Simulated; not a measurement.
## V_O in SrO (Fm-3m), charge 0

Aim: the structure, spin and electronic states of V_O in SrO (Fm-3m) with charge 0. The model is a cell of 54 host atoms with 1 O taken out.

Method: plane-wave PAW DFT, r2SCAN; relaxation and single points of a defect supercell.

### 1. Starting point

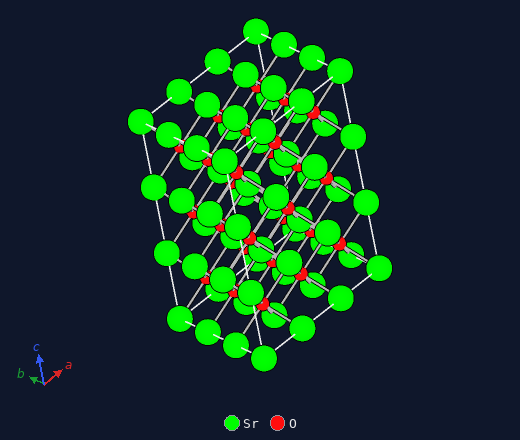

Start, viewed slightly off an axis; strontium green, oxygen red. Bonds to atoms that aren't drawn are left out. Some periodic images of atoms are drawn too.

The cell holds 53 atoms: 27 Sr and 26 O. Its edges and angles: a = 10.947 Å, b = 10.947 Å, c = 10.947 Å, α = 60.0°, β = 60.0°, γ = 60.0°. It derives from SrO (space group Fm-3m). Nearest the centre at fractional (0.667, 0.667, 0.333): Sr27 at 2.58 Å, Sr31 at 2.58 Å, Sr43 at 2.58 Å, Sr33 at 2.58 Å, Sr45 at 2.58 Å, Sr49 at 2.58 Å, O46 at 3.65 Å, O48 at 3.65 Å.

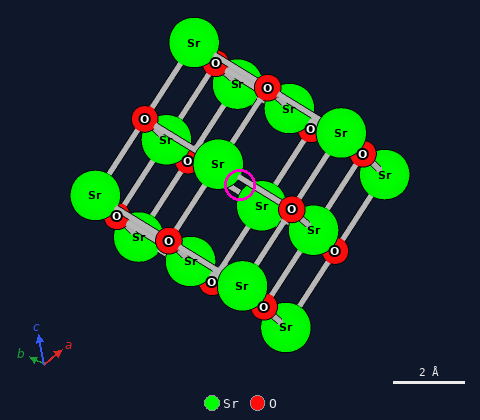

The atoms within 5 Å of the centre. A ring marks the centre wherever it is empty.

Screening for the image-charge correction: ε∞ = 3.86, ε0 = 21.43, computed on the host (DFPT, PBEsol, on the r2SCAN cell), and a cell off the functional's own equilibrium shifts the ionic part.

The cell's shortest repeat is 10.9 Å.

### 2. Relaxation, r2SCAN

Random displacements of about 0.05 Å break the site symmetry at the start, so that the relaxation can reach a distorted minimum if there is one. Forces are taken at one point at (¼, ¼, ¼).

q0.relax/input.yaml reads:

```yaml
crystal:
  lattice:
    - [0.0, 7.74040792, 7.74040792]
    - [7.74040792, 0.0, 7.74040792]
    - [7.74040792, 7.74040792, 0.0]
  atoms:
    - { symbol: Sr, position: [0.16666667, 0.16666667, 0.16666667] }
    - { symbol: O, position: [0.0, 0.0, 0.0] }
    - { symbol: Sr, position: [0.16666667, 0.16666667, 0.5] }
    - { symbol: O, position: [0.0, 0.0, 0.33333333] }
    - { symbol: Sr, position: [0.16666667, 0.16666667, 0.83333333] }
    - { symbol: O, position: [0.0, 0.0, 0.66666667] }
    - { symbol: Sr, position: [0.16666667, 0.5, 0.16666667] }
    - { symbol: O, position: [0.0, 0.33333333, 0.0] }
    - { symbol: Sr, position: [0.16666667, 0.5, 0.5] }
    - { symbol: O, position: [0.0, 0.33333333, 0.33333333] }
    - { symbol: Sr, position: [0.16666667, 0.5, 0.83333333] }
    - { symbol: O, position: [0.0, 0.33333333, 0.66666667] }
    - { symbol: Sr, position: [0.16666667, 0.83333333, 0.16666667] }
    - { symbol: O, position: [0.0, 0.66666667, 0.0] }
    - { symbol: Sr, position: [0.16666667, 0.83333333, 0.5] }
    - { symbol: O, position: [0.0, 0.66666667, 0.33333333] }
    - { symbol: Sr, position: [0.16666667, 0.83333333, 0.83333333] }
    - { symbol: O, position: [0.0, 0.66666667, 0.66666667] }
    - { symbol: Sr, position: [0.5, 0.16666667, 0.16666667] }
    - { symbol: O, position: [0.33333333, 0.0, 0.0] }
    - { symbol: Sr, position: [0.5, 0.16666667, 0.5] }
    - { symbol: O, position: [0.33333333, 0.0, 0.33333333] }
    - { symbol: Sr, position: [0.5, 0.16666667, 0.83333333] }
    - { symbol: O, position: [0.33333333, 0.0, 0.66666667] }
    - { symbol: Sr, position: [0.5, 0.5, 0.16666667] }
    - { symbol: O, position: [0.33333333, 0.33333333, 0.0] }
    - { symbol: Sr, position: [0.5, 0.5, 0.5] }
    - { symbol: O, position: [0.33333333, 0.33333333, 0.33333333] }
    - { symbol: Sr, position: [0.5, 0.5, 0.83333333] }
    - { symbol: O, position: [0.33333333, 0.33333333, 0.66666667] }
    - { symbol: Sr, position: [0.5, 0.83333333, 0.16666667] }
    - { symbol: O, position: [0.33333333, 0.66666667, 0.0] }
    - { symbol: Sr, position: [0.5, 0.83333333, 0.5] }
    - { symbol: O, position: [0.33333333, 0.66666667, 0.33333333] }
    - { symbol: Sr, position: [0.5, 0.83333333, 0.83333333] }
    - { symbol: O, position: [0.33333333, 0.66666667, 0.66666667] }
    - { symbol: Sr, position: [0.83333333, 0.16666667, 0.16666667] }
    - { symbol: O, position: [0.66666667, 0.0, 0.0] }
    - { symbol: Sr, position: [0.83333333, 0.16666667, 0.5] }
    - { symbol: O, position: [0.66666667, 0.0, 0.33333333] }
    - { symbol: Sr, position: [0.83333333, 0.16666667, 0.83333333] }
    - { symbol: O, position: [0.66666667, 0.0, 0.66666667] }
    - { symbol: Sr, position: [0.83333333, 0.5, 0.16666667] }
    - { symbol: O, position: [0.66666667, 0.33333333, 0.0] }
    - { symbol: Sr, position: [0.83333333, 0.5, 0.5] }
    - { symbol: O, position: [0.66666667, 0.33333333, 0.33333333] }
    - { symbol: Sr, position: [0.83333333, 0.5, 0.83333333] }
    - { symbol: O, position: [0.66666667, 0.33333333, 0.66666667] }
    - { symbol: Sr, position: [0.83333333, 0.83333333, 0.16666667] }
    - { symbol: O, position: [0.66666667, 0.66666667, 0.0] }
    - { symbol: Sr, position: [0.83333333, 0.83333333, 0.5] }
    - { symbol: Sr, position: [0.83333333, 0.83333333, 0.83333333] }
    - { symbol: O, position: [0.66666667, 0.66666667, 0.66666667] }
  host:
    repeats: [3, 3, 3]
    atoms:
      - { symbol: Sr, position: [0.5, 0.5, 0.5] }
      - { symbol: O, position: [0.0, 0.0, 0.0] }
basis:
  ecutwfc: 500
  xc_grid: 2
hamiltonian:
  xc: r2scan
  pseudopotentials: { kind: paw, paw: { folder: soft_1 } }
kpoints:
  mp_grid: { grid: [1, 1, 1], shift: [0.25, 0.25, 0.25] }
scf:
  occupations: { method: fixed }
  max_iter: 60
output:
  forces: true
  charged_corrections:
    epsilon: 3.86
    static_epsilon: 21.43
    defect_position: [0.666667, 0.666667, 0.333333]
relax:
  f_tol: 0.02
  max_steps: 80
  random_displacement: { amplitude: 0.05, seed: 173 }
checkpoint:
  write: "../q0.relax.run"
  compress: false
  write_wavefunctions: true
  write_every: 100000
```

Started as:

```console
$ dft run input.yaml --threads 8 --pin off --max-ram 15073MiB --backend cpu --events-out ev --progress --plain --runs-dir out
```

Numbers of over 12 decimals in the logs are rounded to 6 here.

The program printed:

```text
[... repeated set-up lines and file paths are left out, and long positions are rounded to six places ...]
Engine: dft, x86_64-unknown-linux-gnu
Pseudopotentials: kind: paw
Pseudopotential: Sr, paw, valence charge 10, recommended cutoff 500 eV (meta_gga), soft_1/Sr.paw
Pseudopotential: O, paw, valence charge 6, recommended cutoff 500 eV (meta_gga), soft_1/O.paw
Functional definition: r2SCAN
  parameter k0 = 0.174
  parameter k1 = 0.065
  parameter a1 = 4.9479
  exchange = r2scan_x(k0 = k0, k1 = k1, a1 = a1)
  correlation = r2scan_c
Crystal: 53 atoms, lattice volume = 927.516 Å³
Basis set: ecut = 500 eV, 23505 PW (Γ), exchange–correlation on 160×160×160 points (8 copies of the dense FFT grid, shifted against one another)
Bands: 266, of which v1, the nominal top of the filled ones, is band 213 counted from 1 (212 counted from 0)
Symmetry: 1 space group operations
k-points: 1
Non-local potential: Sr, projectors of the file, l = 0: 3, l = 1: 2, l = 2: 2
Non-local potential: O, projectors of the file, l = 0: 2, l = 1: 2, l = 2: 1
PAW form: soft (Blöchl's): semilocal exchange-correlation on the pseudo side does not see the compensation charge
PAW frozen core: Sr, regenerated for the run's functional (the file was generated under x = pbe(κ = 0.804, μ = 0.219515), c = pbe(β = 0.066725))
PAW frozen core: O, regenerated for the run's functional (the file was generated under x = pbe(κ = 0.804, μ = 0.219515), c = pbe(β = 0.066725))
PAW one-centre angular grid: Sr, 302 points (default); XC on 160 Gauss nodes
PAW one-centre angular grid: O, 302 points (default); XC on 160 Gauss nodes
Initial density: superposition of atomic densities (chi_scale 0.1, normalization cell, long waves kept (reshape's long-wave potential 0.30 eV rms))
Initial wavefunctions: pseudopotential atomic-orbital guess
Functional: x = r2scan, c = r2scan; τ floored in thin density (d = 2e-4 eV/Å³)
SCF iter   1: F=—  HF=-110859.572306 eV  |F-HF|=—  |Δ(HF+E_count)|=         —  Δρ=7.72e-2  dr2=4.85e1  dr2_τ=1.87e0  ethr=3.10e-3  ⟨swp⟩=7.0  Hψ=951  notcnv=0  defer=53
preconditioner: auto → Resta (q_TF=auto, 2.396 Å⁻¹)  ε∞=3.2  [insulator: Δε(μ)=2.337 eV  Ē_g=16.008 eV  n_scr=180 (ndim 8)  ℏωp=23.5 eV  f_vac=0.000  ε∞_Penn≈3.2]
SCF iter   2: F=—  HF=-110857.069751 eV  |F-HF|=—  |Δ(HF+E_count)|=    2.50e0  Δρ=3.12e-2  dr2=1.14e1  dr2_τ=1.57e0  ethr=3.10e-3  ⟨swp⟩=9.0  Hψ=580  notcnv=0  defer=50
SCF iter   3: F=—  HF=-110856.559059 eV  |F-HF|=—  |Δ(HF+E_count)|=   5.11e-1  Δρ=1.55e-2  dr2=2.69e0  dr2_τ=1.15e-1  ethr=2.68e-3  ⟨swp⟩=4.0  Hψ=360  notcnv=0  defer=50
SCF iter   4: F=—  HF=-110857.379000 eV  |F-HF|=—  |Δ(HF+E_count)|=   8.20e-1  Δρ=4.02e-3  dr2=1.25e-1  dr2_τ=1.35e-2  ethr=6.32e-4  ⟨swp⟩=6.0  Hψ=521  notcnv=0  defer=51
SCF iter   5: F=—  HF=-110857.409030 eV  |F-HF|=—  |Δ(HF+E_count)|=   3.00e-2  Δρ=2.46e-3  dr2=4.52e-2  dr2_τ=5.12e-3  ethr=2.94e-5  ⟨swp⟩=5.0  Hψ=480  notcnv=0  defer=51
SCF iter   6: F=—  HF=-110857.400666 eV  |F-HF|=—  |Δ(HF+E_count)|=   8.36e-3  Δρ=5.05e-4  dr2=1.30e-3  dr2_τ=2.17e-4  ethr=1.06e-5  ⟨swp⟩=2.0  Hψ=408  notcnv=0  defer=51
SCF iter   7: F=—  HF=-110857.403275 eV  |F-HF|=—  |Δ(HF+E_count)|=   2.61e-3  Δρ=9.41e-5  dr2=6.07e-5  dr2_τ=7.88e-6  ethr=3.06e-7  ⟨swp⟩=3.0  Hψ=560  notcnv=0  defer=51
SCF iter   8: F=—  HF=-110857.403305 eV  |F-HF|=—  |Δ(HF+E_count)|=   3.02e-5  Δρ=6.58e-5  dr2=3.27e-5  dr2_τ=3.75e-6  ethr=2.35e-9  ⟨swp⟩=8.0  Hψ=988  notcnv=0
SCF iter   9: F=-110857.403299 eV  HF=-110857.403299 eV  |F-HF|=2.27e-7  |Δ(HF+E_count)|=   5.43e-6  Δρ=1.22e-5  dr2=1.06e-6  dr2_τ=1.61e-7  ethr=2.35e-9  ⟨swp⟩=4.0  Hψ=969  notcnv=0
SCF 1 converged in 9 iterations: F = -110857.403299 eV  dr2 = 1.06e-6
  greatest PAW one-centre occupation: 0.989 electrons in one spin orbital (limit 2), on the Sr atom at site 42 (counted from 0), in its partial waves of l = 0
relax step   1: F+E_penalty+E_count = -110857.40329906 eV  Δ(F+E_penalty+E_count) = +0.000e0 eV  max|allowed force component| = 7.868e-1 eV/Å  Δτ_max = 0.0000 Å  (9 SCF iters, dr2 threshold 1.00e-5 eV, accepted)
[... the SCF cycles and remarks between the steps are left out from here to the last step ...]
relax step   2: F+E_penalty+E_count = -110857.38710571 eV  Δ(F+E_penalty+E_count) = +1.619e-2 eV  max|allowed force component| = 1.058e0 eV/Å  Δτ_max = 0.1950 Å  (7 SCF iters, dr2 threshold 3.87e-5 eV, rejected (line search))
relax step   3: F+E_penalty+E_count = -110857.98029644 eV  Δ(F+E_penalty+E_count) = -5.770e-1 eV  max|allowed force component| = 1.533e-1 eV/Å  Δτ_max = 0.0975 Å  (9 SCF iters, accepted)
relax step   4: F+E_penalty+E_count = -110857.99997259 eV  Δ(F+E_penalty+E_count) = -1.968e-2 eV  max|allowed force component| = 6.338e-3 eV/Å  Δτ_max = 0.0218 Å  (6 SCF iters, dr2 threshold 1.47e-6 eV, accepted)
iter 1 solved again at ethr=8.56e-11 eV; its pass at ethr=3.10e-3 eV (dr2=3.64e-7 eV) is discarded
SCF iter   1: F=—  HF=-110857.999973 eV  |F-HF|=—  |Δ(HF+E_count)|=         —  Δρ=7.66e-6  dr2=3.64e-7  dr2_τ=3.70e-8  ethr=8.56e-11  ⟨swp⟩=1.0  Hψ=691  notcnv=0  defer=50
SCF iter   2: F=-110857.999973 eV  HF=-110857.999973 eV  |F-HF|=3.59e-8  |Δ(HF+E_count)|=   6.80e-8  Δρ=3.83e-6  dr2=9.03e-8  dr2_τ=1.21e-8  ethr=2.35e-11  ⟨swp⟩=3.0  Hψ=954  notcnv=0
SCF 5 converged in 2 iterations: F = -110857.999973 eV  dr2 = 9.03e-8
relax step   5: F+E_penalty+E_count = -110857.99997270 eV  Δ(F+E_penalty+E_count) = -1.135e-7 eV  max|allowed force component| = 6.315e-3 eV/Å  Δτ_max = 0.0000 Å  (2 SCF iters, accepted)
NSCF: frozen V_eff on 1 k-points
the band table was solved once a step of the walk had ended and its energy, with any forces and stress, was formed, with the checks that follow a solve (1393 applications of the Hamiltonian). They found nothing against the state; [...]
iter 1 solved again at ethr=2.13e-11 eV; its pass at ethr=3.10e-3 eV (dr2=9.07e-8 eV) is discarded
SCF iter   1: F=—  HF=-110857.999973 eV  |F-HF|=—  |Δ(HF+E_count)|=         —  Δρ=3.84e-6  dr2=9.04e-8  dr2_τ=1.22e-8  ethr=2.13e-11  ⟨swp⟩=1.0  Hψ=738  notcnv=0
SCF iter   2: F=-110857.999973 eV  HF=-110857.999973 eV  |F-HF|=1.85e-8  |Δ(HF+E_count)|=   3.14e-8  Δρ=2.15e-6  dr2=3.24e-8  dr2_τ=2.57e-9  ethr=2.12e-11  ⟨swp⟩=4.0  Hψ=726  notcnv=0
SCF 6 converged in 2 iterations: F = -110857.999973 eV  dr2 = 3.24e-8
NSCF: frozen V_eff on 1 k-points
the band table was solved once a step of the walk had ended and its energy, with any forces and stress, was formed, with the checks that follow a solve (962 applications of the Hamiltonian). They found nothing against the state; [...]
SCF converged after 2 iterations
Free energy (F): -110857.999973 eV
Harris-Foulkes:  -110857.999973 eV  (|F-HF|=1.85e-8)
Internal energy: -110857.999973 eV  (E = F + TS)
E sigma→0 (E₀):  -110857.999973 eV
Fermi energy:    10.546726 eV
--- Per-component energies (eV) ---
  E_band       = -1960.475027
  E_kinetic    = 10782.728475
  E_local      = -24134.639958  (includes V_loc(G=0)·N_el)
  E_nonlocal   = 7625.906821
  E_hartree    = 6510.833300
  E_xc         = -6355.735358
  E_vxc        = -7342.047648  (∫ρ·V_xc dr)
  E_paw        = -77496.361869  (= ΣΔE_a)
  E_vpaw       = -2333.943992  (= ΣTr[D̂ρ^β])
  E_aug_tail   = 0.007285  (compensation charges beyond the density's cutoff)
  E_vtau       = 419.848571  (kinetic-family band-sum trace: ∫τ·v_τ [+ j·A + Jᵃ·Aᵃ] dr)
  E_ewald      = -27785.965223
  E_core_change = -4.773447  (= ΣΔE_core)
  E_smearing   = -0.000000  (= −TS)
  E_closure    = 0.000000  (closes the sum)
  Σ components = -110857.999973   (vs F -110857.999973, Δ=0.00e0)
--- Forces (eV/Å), atoms counted from 1 ---
  atom   1  Sr    -0.00157392     0.00176617    -0.00267940
  atom   2  O      0.00040252    -0.00169553    -0.00049083
  [... 24 atoms left out ...]
  atom  27  Sr    -0.00076820    -0.00009678     0.00276449
  [... 3 atoms left out ...]
  atom  31  Sr    -0.00633013     0.00196589    -0.00382772
  [... 1 atom left out ...]
  atom  33  Sr    -0.00537544     0.00537376     0.00409961
  [... 2 atoms left out ...]
  atom  36  O      0.00247173    -0.00244961     0.00141523
  [... 3 atoms left out ...]
  atom  40  O      0.00266045     0.00152584     0.00206292
  [... 2 atoms left out ...]
  atom  43  Sr     0.00254588    -0.00533065    -0.00105166
  [... 1 atom left out ...]
  atom  45  Sr     0.00433166    -0.00269736    -0.00300880
  [... 2 atoms left out ...]
  atom  48  O     -0.00004058     0.00092598    -0.00279478
  atom  49  Sr     0.00062310    -0.00062354    -0.00049128
  [... 3 atoms left out ...]
  atom  53  O      0.00311671    -0.00296663     0.00037604
  max |Σ_I F_I| component: 2.91e-4 eV/Å
--- Band table (eV) ---
  k-point 0: bands = ["-25.9400", "-25.8872", "-25.8694", "-25.8692", [... 258 left out ...] "15.3968", "15.4237", "15.4419", "15.4421"]
--- Relaxed structure (5 steps of the walk, 4 accepted, 0 SCFs on fresh bases) ---
  F+E_penalty+E_count = -110857.99997270 eV   max|allowed force component| = 6.315e-3 eV/Å
  atoms:
    - { symbol: Sr, position: [0.166508, 0.166393, 0.167234] }
    - { symbol: O, position: [0.000255, -3.128845861993351e-6, -0.000210] }
    [... 24 atoms left out ...]
    - { symbol: Sr, position: [0.495128, 0.494928, 0.504802] }
    [... 3 atoms left out ...]
    - { symbol: Sr, position: [0.495065, 0.837453, 0.162444] }
    [... 1 atom left out ...]
    - { symbol: Sr, position: [0.495361, 0.837677, 0.505174] }
    [... 2 atoms left out ...]
    - { symbol: O, position: [0.332097, 0.666206, 0.668240] }
    [... 3 atoms left out ...]
    - { symbol: O, position: [0.666640, 0.000602, 0.333881] }
    [... 2 atoms left out ...]
    - { symbol: Sr, position: [0.837534, 0.494922, 0.162462] }
    [... 1 atom left out ...]
    - { symbol: Sr, position: [0.837963, 0.495291, 0.505084] }
    [... 2 atoms left out ...]
    - { symbol: O, position: [0.666553, 0.331943, 0.668118] }
    - { symbol: Sr, position: [0.837848, 0.837659, 0.162791] }
    [... 3 atoms left out ...]
    - { symbol: O, position: [0.666700, 0.666356, 0.668168] }
```

Wall time 53 s (8 threads of Intel Xeon Platinum 8375C at 2.90GHz (Ice Lake), shared host); peak memory 2.3 GiB.

The steps of the relaxation:

| step | energy less that of the first step (eV) | largest force component (eV/Å) |
| --- | --- | --- |
| 1 | 0.0000 | 0.7868 |
| 2 | 0.0162 | 1.0578 |
| 3 | -0.5770 | 0.1533 |
| 4 | -0.5967 | 0.0063 |
| 5 | -0.5967 | 0.0063 |

Relaxation step 2 was tried and not accepted.

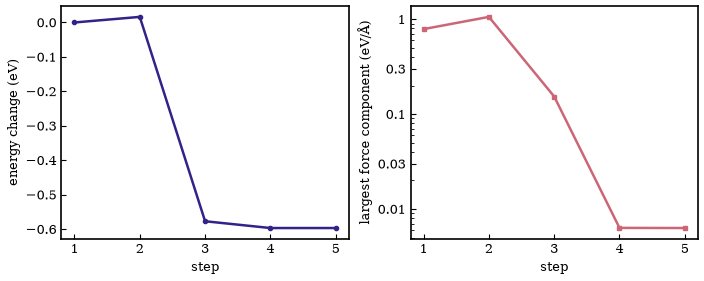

Energy and largest force along the relaxation.

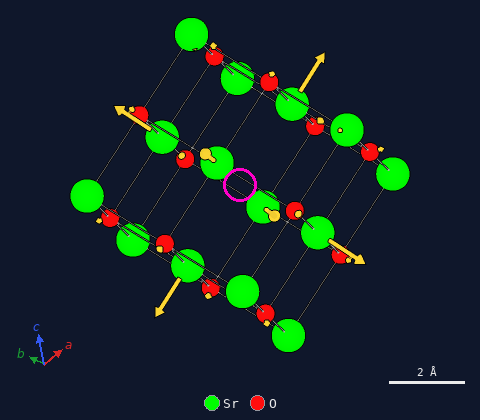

Displacements in the relaxation from the typed sites near the centre, exaggerated, the mean shift taken out; the longest in the cell stands for 0.07 Å. A ring marks the centre wherever it is empty.

The atoms that moved most (Å, from the sites as typed, ahead of the random displacement, the mean shift of all atoms taken out):

| atom | dx | dy | dz | length |
| --- | --- | --- | --- | --- |
| Sr45 | 0.002 | 0.073 | 0.004 | 0.073 |
| Sr33 | 0.073 | 0.002 | 0.002 | 0.073 |
| Sr31 | -0.001 | -0.073 | -0.002 | 0.073 |
| Sr27 | -0.003 | -0.003 | -0.073 | 0.073 |
| Sr49 | 0.003 | 0.003 | 0.073 | 0.073 |
| Sr43 | -0.072 | -0.002 | -0.003 | 0.073 |
| O16 | 0.001 | 0.010 | 0.010 | 0.014 |
| O34 | -0.002 | -0.009 | -0.009 | 0.013 |

The largest force component ends at 0.0063 eV/Å, within the tolerance of 0.02 eV/Å. The energy fell by 0.60 eV, counted from the randomly displaced start.

Neighbours of the ideal centre at the end:

| atom | distance (Å) |
| --- | --- |
| Sr49 | 2.649 |
| Sr31 | 2.651 |
| Sr43 | 2.652 |
| Sr33 | 2.654 |
| Sr45 | 2.655 |
| Sr27 | 2.657 |
| O38 | 3.656 |
| O14 | 3.657 |
| O40 | 3.658 |
| O50 | 3.659 |
| O22 | 3.660 |
| O16 | 3.662 |
| O10 | 3.662 |
| O34 | 3.664 |
| O53 | 3.664 |
| O36 | 3.664 |

(Part 1 of 2 ends here.)

[Logs are printed without paths, hosts, clocks, repeated set-up lines and the standing remarks that a program may print on its own settings, such as how far it seeks lower states.]

[Hosts, paths, dates, database ids (printed as entryN), source tags and the programs' standing remarks are cut or masked in the printed files.]

[A defect's name tells the site on which it was built; relaxed atoms can leave that site.]

[For some hosts the program warned that the k-mesh of the response run may be too coarse for force constants and the static dielectric constant; such warnings are not shown here.]
